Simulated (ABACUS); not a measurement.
CdS: band-structure run (part 1 of 2)

- system: CdS (F-43m, 2 atoms in the cell)
- method: Kohn-Sham DFT of a periodic cell, r2SCAN, SG15 ONCV 1.2 PBE, no spin polarisation (ABACUS 3.10.1)

The structure derives from an entry of the Crystallography Open Database. It belongs to a series of runs on one base structure; here: bands on the converged density.

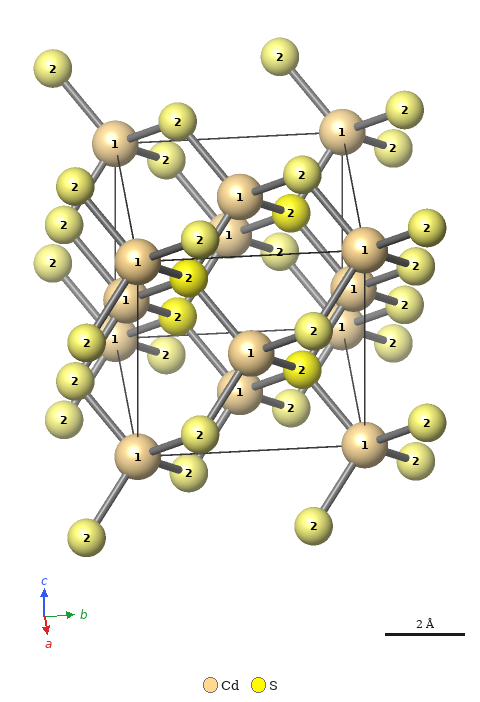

*The structure (ball-and-stick view of the cell 4 times as large as that of the calculation, set on its symmetry axes, seen at an oblique angle; neighbours outside the cell are drawn fainter; atoms are numbered from 1 in the order of the input).*

### The input
```
INPUT_PARAMETERS
suffix              CdS
calculation         nscf
basis_type          lcao
pseudo_dir          ./
orbital_dir         ./
symmetry            -1
dft_functional      MGGA_X_R2SCAN+MGGA_C_R2SCAN
ecutwfc             103.0
pseudo_rcut         10
nspin               1
nbands              23
ks_solver           genelpa
smearing_method     fd
smearing_sigma      0.00367493
scf_thr             1e-07
scf_nmax            100
mixing_type         broyden
mixing_beta         0.7
mixing_tau          1
init_chg            file
out_band            1
```

### File STRU
```
ATOMIC_SPECIES
Cd 112.4140 Cd_ONCV_PBE-1.2.upf
S 32.0600 S_ONCV_PBE-1.2.upf

NUMERICAL_ORBITAL
Cd_confined-atom_7au_3s2p2d1f.orb
S_confined-atom_7au_2s2p1d.orb

LATTICE_CONSTANT
7.7942771716

LATTICE_VECTORS
0.0000000000 0.7071067812 0.7071067812
0.7071067812 0.0000000000 0.7071067812
0.7071067812 0.7071067812 0.0000000000

ATOMIC_POSITIONS
Cartesian

Cd
0.0
1
0.0000000000 0.0000000000 0.0000000000 1 1 1

S
0.0
1
1.0606601718 1.0606601718 1.0606601718 1 1 1
```

### File KPT
```
K_POINTS
12
Line
0.00000000 0.00000000 0.00000000 10 // G
0.50000000 0.00000000 0.50000000 10 // X
0.50000000 0.25000000 0.75000000 10 // W
0.37500000 0.37500000 0.75000000 10 // K
0.00000000 0.00000000 0.00000000 10 // G
0.50000000 0.50000000 0.50000000 10 // L
0.62500000 0.25000000 0.62500000 10 // U
0.50000000 0.25000000 0.75000000 10 // W
0.50000000 0.50000000 0.50000000 10 // L
0.37500000 0.37500000 0.75000000 1 // K
0.62500000 0.25000000 0.62500000 10 // U
0.50000000 0.00000000 0.50000000 1 // X
```

Run as:
```bash
OMP_NUM_THREADS=1 mpirun -np 4 abacus > log
```

### The program's output
```
ABACUS v3.10.1

               Atomic-orbital Based Ab-initio Computation at UStc

 ------------------------------------------------------------------------------------

 READING GENERAL INFORMATION
                           global_out_dir = OUT.CdS/
                           global_in_card = INPUT
                               pseudo_dir = ./
                              orbital_dir = ./
                                    DSIZE = 4
                                    GSIZE = 1

 READING UNITCELL INFORMATION
                                    ntype = 2
                  lattice constant (Bohr) = 7.79428
              lattice constant (Angstrom) = 4.12455

 READING ATOM TYPE 1
                               atom label = Cd
                      L=0, number of zeta = 3
                      L=1, number of zeta = 2
                      L=2, number of zeta = 2
                      L=3, number of zeta = 1
             number of atom for this type = 1

 READING ATOM TYPE 2
                               atom label = S
                      L=0, number of zeta = 2
                      L=1, number of zeta = 2
                      L=2, number of zeta = 1
             number of atom for this type = 1

                        TOTAL ATOM NUMBER = 2
CARTESIAN COORDINATES ( UNIT =       7.794277171600 Bohr ).
    atom                   x                   y                   z     mag                  vx                  vy                  vz
tauc_Cd1            0.0000000000        0.0000000000        0.0000000000  0.0000        0.0000000000        0.0000000000        0.0000000000
tauc_S1            1.0606601718        1.0606601718        1.0606601718  0.0000        0.0000000000        0.0000000000        0.0000000000

                          Volume (Bohr^3) = 334.821
                             Volume (A^3) = 49.6153

 Lattice vectors: (Cartesian coordinate: in unit of a_0)
                   +0           +0.707107           +0.707107
            +0.707107                  +0           +0.707107
            +0.707107           +0.707107                  +0
 Reciprocal vectors: (Cartesian coordinate: in unit of 2 pi/a_0)
            -0.707107           +0.707107           +0.707107
            +0.707107           -0.707107           +0.707107
            +0.707107           +0.707107           -0.707107
 The esolver type has been set to : ksdft_lcao

                PAO radial cut off (Bohr) = 10

 Read in pseudopotential file is Cd_ONCV_PBE-1.2.upf
                     pseudopotential type = NC
          exchange-correlation functional = PBE
                 nonlocal core correction = 0
                        valence electrons = 20
                                     lmax = 2
                           number of zeta = 0
                     number of projectors = 6
                           L of projector = 0
                           L of projector = 0
                           L of projector = 1
                           L of projector = 1
                           L of projector = 2
                           L of projector = 2
 XC functional updated to : MGGA_X_R2SCAN+MGGA_C_R2SCAN
          exchange-correlation functional = MGGA_X_R2SCAN+MGGA_C_R2SCAN
                PAO radial cut off (Bohr) = 10

 Read in pseudopotential file is S_ONCV_PBE-1.2.upf
                     pseudopotential type = NC
          exchange-correlation functional = PBE
                 nonlocal core correction = 0
                        valence electrons = 6
                                     lmax = 1
                           number of zeta = 0
                     number of projectors = 4
                           L of projector = 0
                           L of projector = 0
                           L of projector = 1
                           L of projector = 1
 XC functional updated to : MGGA_X_R2SCAN+MGGA_C_R2SCAN
          exchange-correlation functional = MGGA_X_R2SCAN+MGGA_C_R2SCAN
     initial pseudo atomic orbital number = 0

 SETUP THE ELECTRONS NUMBER
            electron number of element Cd = 20
      total electron number of element Cd = 20
             electron number of element S = 6
       total electron number of element S = 6
            AUTOSET number of electrons:  = 26
                           occupied bands = 13
                                   NLOCAL = 39
                                   NBANDS = 23
                                   NBANDS = 23
                                   NLOCAL = 39

%%%%%%%%%%%%%%%%%%%%%%%%%%%%%%%%%%%%%%%%%%%%%%%%%%%%%%%%%%%%%%%%%%%%%%%%%%%%%%%%%%%%%%%%%%%%%%%%%%%%%%%%%%
 Warning: the number of valence electrons in pseudopotential > 12 for Cd: [Kr] 4d10 5s2
 Pseudopotentials with additional electrons can yield (more) accurate outcomes, but may be less efficient.
 If you're confident that your chosen pseudopotential is appropriate, you can safely ignore this warning.
%%%%%%%%%%%%%%%%%%%%%%%%%%%%%%%%%%%%%%%%%%%%%%%%%%%%%%%%%%%%%%%%%%%%%%%%%%%%%%%%%%%%%%%%%%%%%%%%%%%%%%%%%%

 SETUP THE PLANE WAVE BASIS
 energy cutoff for charge/potential (unit:Ry) = 412
            fft grid for charge/potential = [ 54, 54, 54 ]
                        fft grid division = [ 2, 2, 2 ]
        big fft grid for charge/potential = [ 27, 27, 27 ]
                                     nbxx = 5103
                                     nrxx = 40824

 SETUP PLANE WAVES FOR CHARGE/POTENTIAL
                    number of plane waves = 47327
                         number of sticks = 1735

 PARALLEL PW FOR CHARGE/POTENTIAL
     PROC   COLUMNS(POT)             PW
        1            434          11832
        2            433          11832
        3            434          11832
        4            434          11831
 --------------- sum -------------------
        4           1735          47327
                            number of |g| = 421
                                  max |g| = 633.5
                                  min |g| = 1.5

----------- Double Check Mixing Parameters Begin ------------
mixing_type: broyden
mixing_beta: 0.7
mixing_gg0: 1
mixing_gg0_min: 0.1
mixing_ndim: 8
----------- Double Check Mixing Parameters End ------------

 SETUP K-POINTS
                                    nspin = 1
                                   nkstot = 102
K-POINTS DIRECT COORDINATES
 KPOINTS    DIRECT_X    DIRECT_Y    DIRECT_Z  WEIGHT
       1  0.00000000  0.00000000  0.00000000  1.0000
       2  0.05000000  0.00000000  0.05000000  1.0000
       3  0.10000000  0.00000000  0.10000000  1.0000
       4  0.15000000  0.00000000  0.15000000  1.0000
       5  0.20000000  0.00000000  0.20000000  1.0000
       6  0.25000000  0.00000000  0.25000000  1.0000
       7  0.30000000  0.00000000  0.30000000  1.0000
       8  0.35000000  0.00000000  0.35000000  1.0000
       9  0.40000000  0.00000000  0.40000000  1.0000
      10  0.45000000  0.00000000  0.45000000  1.0000
      11  0.50000000  0.00000000  0.50000000  1.0000
      12  0.50000000  0.02500000  0.52500000  1.0000
      13  0.50000000  0.05000000  0.55000000  1.0000
      14  0.50000000  0.07500000  0.57500000  1.0000
      15  0.50000000  0.10000000  0.60000000  1.0000
      16  0.50000000  0.12500000  0.62500000  1.0000
      17  0.50000000  0.15000000  0.65000000  1.0000
      18  0.50000000  0.17500000  0.67500000  1.0000
      19  0.50000000  0.20000000  0.70000000  1.0000
      20  0.50000000  0.22500000  0.72500000  1.0000
      21  0.50000000  0.25000000  0.75000000  1.0000
      22  0.48750000  0.26250000  0.75000000  1.0000
      23  0.47500000  0.27500000  0.75000000  1.0000
      24  0.46250000  0.28750000  0.75000000  1.0000
      25  0.45000000  0.30000000  0.75000000  1.0000
      26  0.43750000  0.31250000  0.75000000  1.0000
      27  0.42500000  0.32500000  0.75000000  1.0000
      28  0.41250000  0.33750000  0.75000000  1.0000
      29  0.40000000  0.35000000  0.75000000  1.0000
      30  0.38750000  0.36250000  0.75000000  1.0000
[... 72 further k points ...]

           k-point number in this process = 102
       minimum distributed K point number = 102

[... K-POINTS CARTESIAN COORDINATES: 102 rows ...]

[... K-POINTS DIRECT COORDINATES: 102 rows ...]

 SETUP PLANE WAVES FOR WAVE FUNCTIONS
     energy cutoff for wavefunc (unit:Ry) = 103
              fft grid for wave functions = [ 54, 54, 54 ]
                    number of plane waves = 7119
                         number of sticks = 499

 PARALLEL PW FOR WAVE FUNCTIONS
     PROC   COLUMNS(POT)             PW
        1            125           1781
        2            124           1779
        3            124           1779
        4            126           1780
 --------------- sum -------------------
        4            499           7119

 SET NONLOCAL PSEUDOPOTENTIAL PROJECTORS
 SET NONLOCAL PSEUDOPOTENTIAL PROJECTORS
 max number of nonlocal projetors among all species is 6

 -------------------------------------------
 NONSELF-CONSISTENT
 -------------------------------------------

 SETUP SEARCHING RADIUS FOR PROGRAM TO SEARCH ADJACENT ATOMS
                  longest orb rcut (Bohr) = 7
   longest nonlocal projector rcut (Bohr) = 3.1
                     search radius (Bohr) = 20.2
              searching radius is (Bohr)) = 20.2
         searching radius unit is (Bohr)) = 7.79
                         PeriodicBoundary = 1
                        Radius(unit:lat0) = 2.59
                                   glayer = [ 5, 5, 5 ]
                             glayer_minus = [ 4, 4, 4 ]
```
